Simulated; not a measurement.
**Run report: Si15B, geometry relaxation (part 1 of 2)**

Si15B (defect cell, 16 atoms in the cell), computed with DFT PBE, scalar-relativistic, plane waves, PAW, spin-polarised.

The structure derives from an entry of the Crystallography Open Database. Figures and captions count atoms from 1; the log counts them from 0 in places.

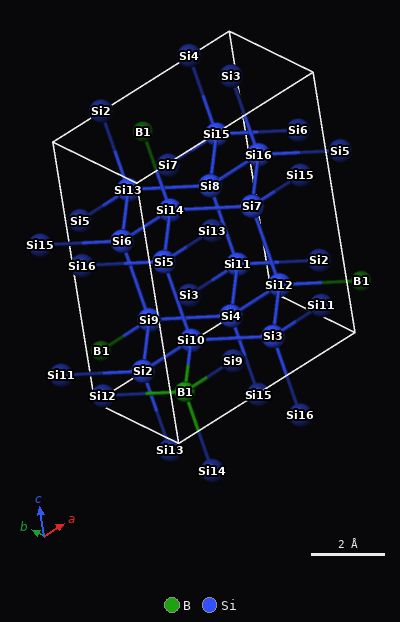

Fig. 1: The input geometry (ball-and-stick view of the cell of the calculation, seen slightly off an axis; neighbours outside the cell are drawn fainter; atoms are numbered from 1 in the order of the input).

Input
```yaml
crystal:
  lattice:
    - [0.0, 5.46967665, -5.46967665]
    - [5.46967665, 5.46967665, 0.0]
    - [5.46967665, 0.0, -5.46967665]
  atoms:
    - { symbol: B, position: [0.125, 0.125, 0.125], spin: 0.2 }
    - { symbol: Si, position: [0.125, 0.625, 0.125] }
    - { symbol: Si, position: [0.625, 0.125, 0.125] }
    - { symbol: Si, position: [0.625, 0.625, 0.125] }
    - { symbol: Si, position: [0.125, 0.125, 0.625] }
    - { symbol: Si, position: [0.125, 0.625, 0.625] }
    - { symbol: Si, position: [0.625, 0.125, 0.625] }
    - { symbol: Si, position: [0.625, 0.625, 0.625] }
    - { symbol: Si, position: [0.25, 0.75, 0.25], spin: 0.2 }
    - { symbol: Si, position: [0.25, 0.25, 0.25], spin: 0.2 }
    - { symbol: Si, position: [0.75, 0.75, 0.25] }
    - { symbol: Si, position: [0.75, 0.25, 0.25], spin: 0.2 }
    - { symbol: Si, position: [0.25, 0.75, 0.75] }
    - { symbol: Si, position: [0.25, 0.25, 0.75], spin: 0.2 }
    - { symbol: Si, position: [0.75, 0.75, 0.75] }
    - { symbol: Si, position: [0.75, 0.25, 0.75] }
  host:
    lattice:
      - [0.0, 2.734838325, 2.734838325]
      - [2.734838325, 0.0, 2.734838325]
      - [2.734838325, 2.734838325, 0.0]
    atoms:
      - { symbol: Si, position: [0.75, 0.75, 0.75] }
      - { symbol: Si, position: [0.5, 0.5, 0.5] }
basis:
  ecutwfc: 420
  xc_grid: 2
kpoints:
  mp_grid: { grid: [2, 2, 2], shift: [0.0, 0.0, 0.0] }
hamiltonian:
  xc: pbe
scf:
  occupations: { method: gaussian, width: 0.01 }
output:
  forces: true
  stress: false
  eigenvalues: true
  populations: true
  charged_corrections:
    defect_position: [0.125, 0.125, 0.125]
    epsilon: [[12.9813, 0.0, 0.0], [0.0, 12.9813, 0.0], [0.0, 0.0, 12.9813]]
  write_density: true
  write_potential: true
  elf: true
  volumetric_format: npy
magnetization:
  spin_polarized: true
relax:
  adjacent_minimum: "off"
  f_tol: 0.025
  max_steps: 45
```

Run on 2 threads of Arm Neoverse V2, 24 GiB of memory available, shared host.

Launch command:
```bash
dft run input.yaml --threads 2 --pin off --max-ram 5120MiB --backend cpu --events-out ev --progress --plain --runs-dir out
```

What the program printed
```
Engine: dft, aarch64-unknown-linux-gnu
Pseudopotentials: kind: paw
Pseudopotential: B, paw, valence charge 3, recommended cutoff 420 eV (normal), B.paw
Pseudopotential: Si, paw, valence charge 4, recommended cutoff 420 eV (normal), Si.paw
Functional definition: PBE
  parameter kappa = 0.804
  parameter beta = 0.06672455060314922
  exchange = pbe_x(kappa = kappa, mu = beta*pi^2/3)
  correlation = pbe_c(beta = beta)
Crystal: 16 atoms, lattice volume = 327.277 Å³
Basis set: ecut = 420 eV, 6375 PW (Γ), exchange–correlation on 108×108×108 points (8 copies of the dense FFT grid, shifted against one another)
Bands: 48, of which v1, the nominal top of the filled ones, is band 32 counted from 1 (31 counted from 0)
Symmetry: 24 space group operations
Space group: F-43m (ITA 216), of the structure as read, at distance tolerance 6.9e-5 Å
Magnetic group: BNS 216.74 (UNI 1576), of the structure as read, at distance tolerance 6.9e-5 Å
k-points: 3 of 8
Non-local potential: B, projectors of the file, l = 0: 2, l = 1: 2, l = 2: 1
Non-local potential: Si, projectors of the file, l = 0: 2, l = 1: 2, l = 2: 2
PAW form: soft (Blöchl's): semilocal exchange-correlation on the pseudo side does not see the compensation charge
PAW one-centre angular grid: B, 110 points (default); XC on 64 Gauss nodes
PAW one-centre angular grid: Si, 110 points (default); XC on 64 Gauss nodes
Initial density: superposition of atomic densities (chi_scale 0.1, normalization cell)
Starting moments: Σ|m| = 1 μB on 5 of 16 sites
Initial wavefunctions: pseudopotential atomic-orbital guess
Functional: x = pbe(κ = 0.804, μ = 0.2195149727645171), c = pbe(β = 0.06672455060314922)
SCF iter   1: F=—  HF=-9690.924342 eV  |F-HF|=—  |Δ(HF+E_count)|=         —  Δρ=2.27e-2 (↑2.24e-2 ↓2.27e-2)  dr2=6.75e0  dr2_m=1.21e-2  M=0.250 μB ∫|m|=0.309 μB  β_m=0.30  ethr=3.10e-3  ⟨swp⟩=9.5  Hψ=1562  notcnv=0  defer=5
preconditioner: auto → Resta (q_TF=auto, 2.073 Å⁻¹)  ε∞=5.2  [insulator: Δε(μ)=0.453 eV  Ē_g=7.926 eV  σ=0.010 eV  W_gap=0.75  n_scr=58 (ndim 8)  ℏωp=16.3 eV  f_vac=0.000  D(μ)=44.94/eV (n_scr^D=700)  ε∞_Penn≈5.2]
spin=Collinear: Resta preconditioning applied to the charge; magnetization (m = ρ↑ − ρ↓) channel mixes plain (no charge-response kernel on spin).
SCF iter   2: F=—  HF=-9690.246350 eV  |F-HF|=—  |Δ(HF+E_count)|=   6.78e-1  Δρ=1.68e-2 (↑1.66e-2 ↓1.68e-2)  dr2=3.49e0  dr2_m=6.10e-3  M=0.250 μB ∫|m|=0.291 μB  β_m=0.30  ethr=3.10e-3  ⟨swp⟩=2.0  Hψ=356  notcnv=0  defer=19
SCF iter   3: F=—  HF=-9689.551335 eV  |F-HF|=—  |Δ(HF+E_count)|=   6.95e-1  Δρ=4.06e-3 (↑4.03e-3 ↓4.06e-3)  dr2=2.79e-1  dr2_m=3.07e-3  M=0.250 μB ∫|m|=0.277 μB  β_m=0.30  ethr=3.10e-3  ⟨swp⟩=3.3  Hψ=452  notcnv=0  defer=19
SCF iter   4: F=—  HF=-9689.535020 eV  |F-HF|=—  |Δ(HF+E_count)|=   1.63e-2  Δρ=1.55e-3 (↑1.50e-3 ↓1.55e-3)  dr2=2.34e-2  dr2_m=1.66e-3  M=0.250 μB ∫|m|=0.269 μB  β_m=0.30  ethr=4.44e-4  ⟨swp⟩=2.0  Hψ=351  notcnv=0  defer=52
SCF iter   5: F=—  HF=-9689.549342 eV  |F-HF|=—  |Δ(HF+E_count)|=   1.43e-2  Δρ=1.16e-3 (↑1.07e-3 ↓1.16e-3)  dr2=9.90e-3  dr2_m=9.16e-4  M=0.250 μB ∫|m|=0.264 μB  β_m=0.30  ethr=3.72e-5  ⟨swp⟩=2.2  Hψ=357  notcnv=0  defer=52
SCF iter   6: F=—  HF=-9689.565010 eV  |F-HF|=—  |Δ(HF+E_count)|=   1.57e-2  Δρ=4.59e-4 (↑4.27e-4 ↓4.59e-4)  dr2=6.05e-4  dr2_m=5.00e-4  M=0.250 μB ∫|m|=0.261 μB  β_m=0.30  ethr=1.57e-5  ⟨swp⟩=3.0  Hψ=516  notcnv=0  defer=52
SCF iter   7: F=—  HF=-9689.565472 eV  |F-HF|=—  |Δ(HF+E_count)|=   4.63e-4  Δρ=3.25e-4 (↑3.25e-4 ↓3.20e-4)  dr2=1.50e-4  dr2_m=2.80e-4  M=0.250 μB ∫|m|=0.260 μB  β_m=0.30  ethr=9.60e-7  ⟨swp⟩=2.3  Hψ=369  notcnv=0  defer=52
Mixer restart at iter 7: flushing history
spin-set hold released at iteration 7 (site moments contracting): the magnetisation degrees of freedom join the quasi-Newton model from the next iteration; the mixer history was flushed
SCF iter   8: F=—  HF=-9689.565737 eV  |F-HF|=—  |Δ(HF+E_count)|=   2.64e-4  Δρ=2.42e-4 (↑2.42e-4 ↓2.41e-4)  dr2=6.89e-5  dr2_m=1.59e-4  M=0.250 μB ∫|m|=0.258 μB  β_m=0.65  ethr=2.37e-7  ⟨swp⟩=2.8  Hψ=422  notcnv=0  defer=52
SCF iter   9: F=—  HF=-9689.566147 eV  |F-HF|=—  |Δ(HF+E_count)|=   4.11e-4  Δρ=3.19e-5 (↑2.84e-5 ↓3.19e-5)  dr2=1.00e-6  dr2_m=2.53e-6  M=0.250 μB ∫|m|=0.256 μB  β_m=0.82  ethr=2.48e-8  ⟨swp⟩=23.5  Hψ=3150  notcnv=0
SCF iter  10: F=—  HF=-9689.566158 eV  |F-HF|=—  |Δ(HF+E_count)|=   1.10e-5  Δρ=6.13e-6 (↑6.13e-6 ↓5.62e-6)  dr2=6.53e-8  dr2_m=9.28e-8  M=0.250 μB ∫|m|=0.256 μB  β_m=0.91  ethr=1.59e-9  ⟨swp⟩=12.5  Hψ=2150  notcnv=0
SCF iter  11: F=-9689.566159 eV  HF=-9689.566159 eV  |F-HF|=2.76e-9  |Δ(HF+E_count)|=   4.70e-7  Δρ=9.54e-7 (↑8.82e-7 ↓9.54e-7)  dr2=8.48e-9  dr2_m=1.65e-9  M=0.250 μB ∫|m|=0.256 μB  ethr=1.04e-10  ⟨swp⟩=8.8  Hψ=1581  notcnv=0
SCF 1 converged in 11 iterations: F = -9689.566159 eV  dr2 = 8.48e-9
  greatest PAW one-centre occupation: 0.627 electrons in one spin orbital (limit 2), on the Si atom at site 6 (counted from 0), in its partial waves of l = 0
relax step   1: F+E_penalty+E_count = -9689.56615890 eV  Δ(F+E_penalty+E_count) = +0.000e0 eV  max|allowed force component| = 1.134e0 eV/Å  Δτ_max = 0.0000 Å  (11 SCF iters, dr2 threshold 1.56e-5 eV, accepted)
Initial density: handed on by an earlier stage of this run
Starting moments: Σ|m| = 1 μB on 5 of 16 sites; this step starts from the density that it was given
Initial wavefunctions: those handed on with the density
iter 1 solved again at ethr=1.14e-3 eV; its pass at ethr=3.10e-3 eV (dr2=7.19e-1 eV) is discarded
SCF iter   1: F=—  HF=-9690.633086 eV  |F-HF|=—  |Δ(HF+E_count)|=         —  Δρ=6.03e-3 (↑5.37e-3 ↓6.03e-3)  dr2=7.38e-1  dr2_m=2.38e-3  M=0.241 μB ∫|m|=0.245 μB  β_m=0.30  ethr=1.14e-3  ⟨swp⟩=1.0  Hψ=1152  notcnv=0  defer=52
preconditioner: auto → Resta (q_TF=auto, 2.073 Å⁻¹)  ε∞=5.4  [insulator: Δε(μ)=0.658 eV  Ē_g=7.795 eV  σ=0.010 eV  W_gap=0.75  n_scr=58 (ndim 8)  ℏωp=16.3 eV  f_vac=0.000  D(μ)=46.39/eV (n_scr^D=724)  ε∞_Penn≈5.4]
spin=Collinear: Resta preconditioning applied to the charge; magnetization (m = ρ↑ − ρ↓) channel mixes plain (no charge-response kernel on spin).
SCF iter   2: F=—  HF=-9690.517631 eV  |F-HF|=—  |Δ(HF+E_count)|=   1.15e-1  Δρ=3.41e-3 (↑3.10e-3 ↓3.41e-3)  dr2=1.87e-1  dr2_m=1.09e-3  M=0.249 μB ∫|m|=0.252 μB  β_m=0.45  ethr=1.14e-3  ⟨swp⟩=2.2  Hψ=323  notcnv=0  defer=52
SCF iter   3: F=—  HF=-9690.486927 eV  |F-HF|=—  |Δ(HF+E_count)|=   3.07e-2  Δρ=1.05e-3 (↑1.05e-3 ↓1.04e-3)  dr2=1.45e-2  dr2_m=1.81e-4  M=0.250 μB ∫|m|=0.251 μB  β_m=0.73  ethr=2.96e-4  ⟨swp⟩=2.7  Hψ=438  notcnv=0  defer=52
SCF iter   4: F=—  HF=-9690.487162 eV  |F-HF|=—  |Δ(HF+E_count)|=   2.36e-4  Δρ=1.53e-4 (↑1.41e-4 ↓1.53e-4)  dr2=3.59e-4  dr2_m=6.68e-6  M=0.250 μB ∫|m|=0.252 μB  β_m=0.78  ethr=2.30e-5  ⟨swp⟩=3.3  Hψ=516  notcnv=0  defer=52
iter 5 did not close the SCF: its close was put off for a magnetic moment that had not settled (scf_convergence_deferred on its scf_iter line)
SCF iter   5: F=-9690.487284 eV  HF=-9690.487259 eV  |F-HF|=2.57e-5  |Δ(HF+E_count)|=   9.63e-5  Δρ=4.72e-5 (↑4.43e-5 ↓4.72e-5)  dr2=3.42e-5  dr2_m=6.75e-7  M=0.250 μB ∫|m|=0.252 μB  β_m=0.89  ethr=1.27e-7  ⟨swp⟩=19.8  Hψ=2937  notcnv=0
SCF iter   6: F=-9690.487292 eV  HF=-9690.487290 eV  |F-HF|=2.38e-6  |Δ(HF+E_count)|=   3.10e-5  Δρ=1.26e-5 (↑1.11e-5 ↓1.26e-5)  dr2=2.63e-6  dr2_m=4.16e-8  M=0.250 μB ∫|m|=0.252 μB  ethr=5.43e-8  ⟨swp⟩=10.3  Hψ=2105  notcnv=0
SCF 2 converged in 6 iterations: F = -9690.487292 eV  dr2 = 2.63e-6
  greatest PAW one-centre occupation: 0.628 electrons in one spin orbital (limit 2), on the Si atom at site 7 (counted from 0), in its partial waves of l = 0
relax step   2: F+E_penalty+E_count = -9690.48729206 eV  Δ(F+E_penalty+E_count) = -9.211e-1 eV  max|allowed force component| = 1.120e-1 eV/Å  Δτ_max = 0.1970 Å  (6 SCF iters, dr2 threshold 8.03e-5 eV, accepted)
SCF iter   1: F=—  HF=-9690.502123 eV  |F-HF|=—  |Δ(HF+E_count)|=         —  Δρ=7.25e-4 (↑6.90e-4 ↓7.25e-4)  dr2=1.48e-2  dr2_m=1.30e-5  M=0.250 μB ∫|m|=0.252 μB  β_m=0.30  ethr=1.48e-4  ⟨swp⟩=3.0  Hψ=608  notcnv=0  defer=52
preconditioner: auto → Resta (q_TF=auto, 2.073 Å⁻¹)  ε∞=5.4  [insulator: Δε(μ)=0.661 eV  Ē_g=7.779 eV  σ=0.010 eV  W_gap=0.75  n_scr=58 (ndim 8)  ℏωp=16.3 eV  f_vac=0.000  D(μ)=44.99/eV (n_scr^D=700)  ε∞_Penn≈5.4]
spin=Collinear: Resta preconditioning applied to the charge; magnetization (m = ρ↑ − ρ↓) channel mixes plain (no charge-response kernel on spin).
SCF iter   2: F=—  HF=-9690.499842 eV  |F-HF|=—  |Δ(HF+E_count)|=   2.28e-3  Δρ=4.12e-4 (↑3.94e-4 ↓4.12e-4)  dr2=3.97e-3  dr2_m=5.92e-6  M=0.250 μB ∫|m|=0.252 μB  β_m=0.46  ethr=2.35e-5  ⟨swp⟩=1.3  Hψ=338  notcnv=0  defer=52
SCF iter   3: F=—  HF=-9690.499089 eV  |F-HF|=—  |Δ(HF+E_count)|=   7.52e-4  Δρ=1.08e-4 (↑1.07e-4 ↓1.08e-4)  dr2=1.26e-4  dr2_m=9.74e-7  M=0.250 μB ∫|m|=0.252 μB  β_m=0.64  ethr=6.29e-6  ⟨swp⟩=2.7  Hψ=417  notcnv=0  defer=52
SCF iter   4: F=—  HF=-9690.499091 eV  |F-HF|=—  |Δ(HF+E_count)|=   2.00e-6  Δρ=2.96e-5 (↑2.96e-5 ↓2.95e-5)  dr2=1.69e-5  dr2_m=1.22e-7  M=0.250 μB ∫|m|=0.252 μB  β_m=0.74  ethr=2.01e-7  ⟨swp⟩=2.7  Hψ=429  notcnv=0  defer=52
iter 5 did not close the SCF: its close was put off for a magnetic moment that had not settled (scf_convergence_deferred on its scf_iter line)
SCF iter   5: F=-9690.499095 eV  HF=-9690.499095 eV  |F-HF|=5.55e-7  |Δ(HF+E_count)|=   3.50e-6  Δρ=6.11e-6 (↑5.74e-6 ↓6.11e-6)  dr2=5.66e-7  dr2_m=3.90e-9  M=0.250 μB ∫|m|=0.252 μB  β_m=0.87  ethr=1.24e-9  ⟨swp⟩=15.5  Hψ=2387  notcnv=0
SCF iter   6: F=-9690.499095 eV  HF=-9690.499095 eV  |F-HF|=4.48e-8  |Δ(HF+E_count)|=   6.07e-7  Δρ=1.58e-6 (↑1.58e-6 ↓1.56e-6)  dr2=5.29e-8  dr2_m=1.49e-10  M=0.250 μB ∫|m|=0.252 μB  ethr=8.99e-10  ⟨swp⟩=7.3  Hψ=1653  notcnv=0
SCF 3 converged in 6 iterations: F = -9690.499095 eV  dr2 = 5.29e-8
  greatest PAW one-centre occupation: 0.628 electrons in one spin orbital (limit 2), on the Si atom at site 15 (counted from 0), in its partial waves of l = 0
relax step   3: F+E_penalty+E_count = -9690.49909537 eV  Δ(F+E_penalty+E_count) = -1.180e-2 eV  max|allowed force component| = 1.117e-2 eV/Å  Δτ_max = 0.0171 Å  (6 SCF iters, dr2 threshold 7.84e-7 eV, accepted)
iter 1 solved again at ethr=8.40e-11 eV; its pass at ethr=3.10e-3 eV (dr2=5.29e-8 eV) is discarded
SCF iter   1: F=—  HF=-9690.499095 eV  |F-HF|=—  |Δ(HF+E_count)|=         —  Δρ=1.58e-6 (↑1.58e-6 ↓1.56e-6)  dr2=5.29e-8  dr2_m=1.49e-10  M=0.250 μB ∫|m|=0.252 μB  β_m=0.30  ethr=8.40e-11  ⟨swp⟩=1.0  Hψ=720  notcnv=0
preconditioner: auto → Resta (q_TF=auto, 2.073 Å⁻¹)  ε∞=5.4  [insulator: Δε(μ)=0.664 eV  Ē_g=7.777 eV  σ=0.010 eV  W_gap=0.75  n_scr=58 (ndim 8)  ℏωp=16.3 eV  f_vac=0.000  D(μ)=44.98/eV (n_scr^D=700)  ε∞_Penn≈5.4]
spin=Collinear: Resta preconditioning applied to the charge; magnetization (m = ρ↑ − ρ↓) channel mixes plain (no charge-response kernel on spin).
iter 2 did not close the SCF: its close was put off for a magnetic moment that had not settled (scf_convergence_deferred on its scf_iter line)
SCF iter   2: F=-9690.499095 eV  HF=-9690.499095 eV  |F-HF|=3.27e-8  |Δ(HF+E_count)|=   1.95e-8  Δρ=1.25e-6 (↑1.25e-6 ↓1.24e-6)  dr2=3.32e-8  dr2_m=9.42e-11  M=0.250 μB ∫|m|=0.252 μB  β_m=0.65  ethr=8.40e-11  ⟨swp⟩=7.2  Hψ=1312  notcnv=0
SCF iter   3: F=-9690.499095 eV  HF=-9690.499095 eV  |F-HF|=9.57e-10  |Δ(HF+E_count)|=   4.27e-8  Δρ=2.08e-7 (↑2.08e-7 ↓2.07e-7)  dr2=1.00e-9  dr2_m=1.39e-12  M=0.250 μB ∫|m|=0.252 μB  ethr=5.26e-11  ⟨swp⟩=5.3  Hψ=1491  notcnv=0
SCF 4 converged in 3 iterations: F = -9690.499095 eV  dr2 = 1.00e-9
  greatest PAW one-centre occupation: 0.628 electrons in one spin orbital (limit 2), on the Si atom at site 12 (counted from 0), in its partial waves of l = 0
relax step   4: F+E_penalty+E_count = -9690.49909539 eV  Δ(F+E_penalty+E_count) = -1.829e-8 eV  max|allowed force component| = 1.115e-2 eV/Å  Δτ_max = 0.0000 Å  (3 SCF iters, accepted)
```

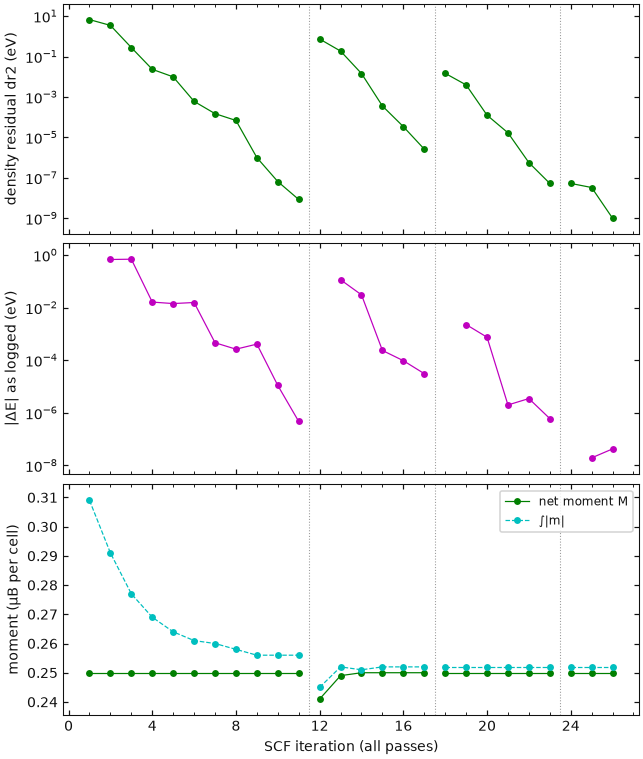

Fig. 2: Convergence of the self-consistent field: density residual dr2, size of the energy change and magnetic moment against the SCF iteration. The dotted lines part the SCF passes of the relaxation: geometry steps, rejected trials and re-solves on a re-selected basis. The passes take 11, 6, 6 and 3 iterations. The net moment stays at 0.2 μB per cell.

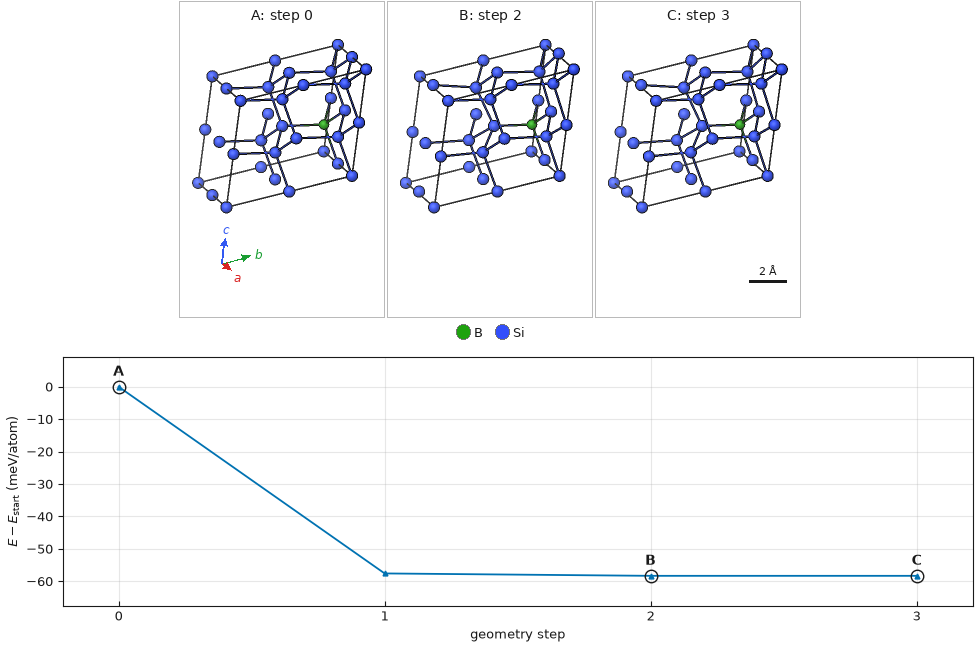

Fig. 3: Frames of the relaxation (ball-and-stick view of the cell of the calculation (origin shifted), seen slightly off an axis) above the curves, on which the letters mark them (the first geometry is step 0 here and step 1 in the log).

Timing: the PBE relaxation behind this (16 atoms in its input) took 16 s on 2 threads of Arm Neoverse V2. The machine was shared, so the time is rough. The program was a development build.
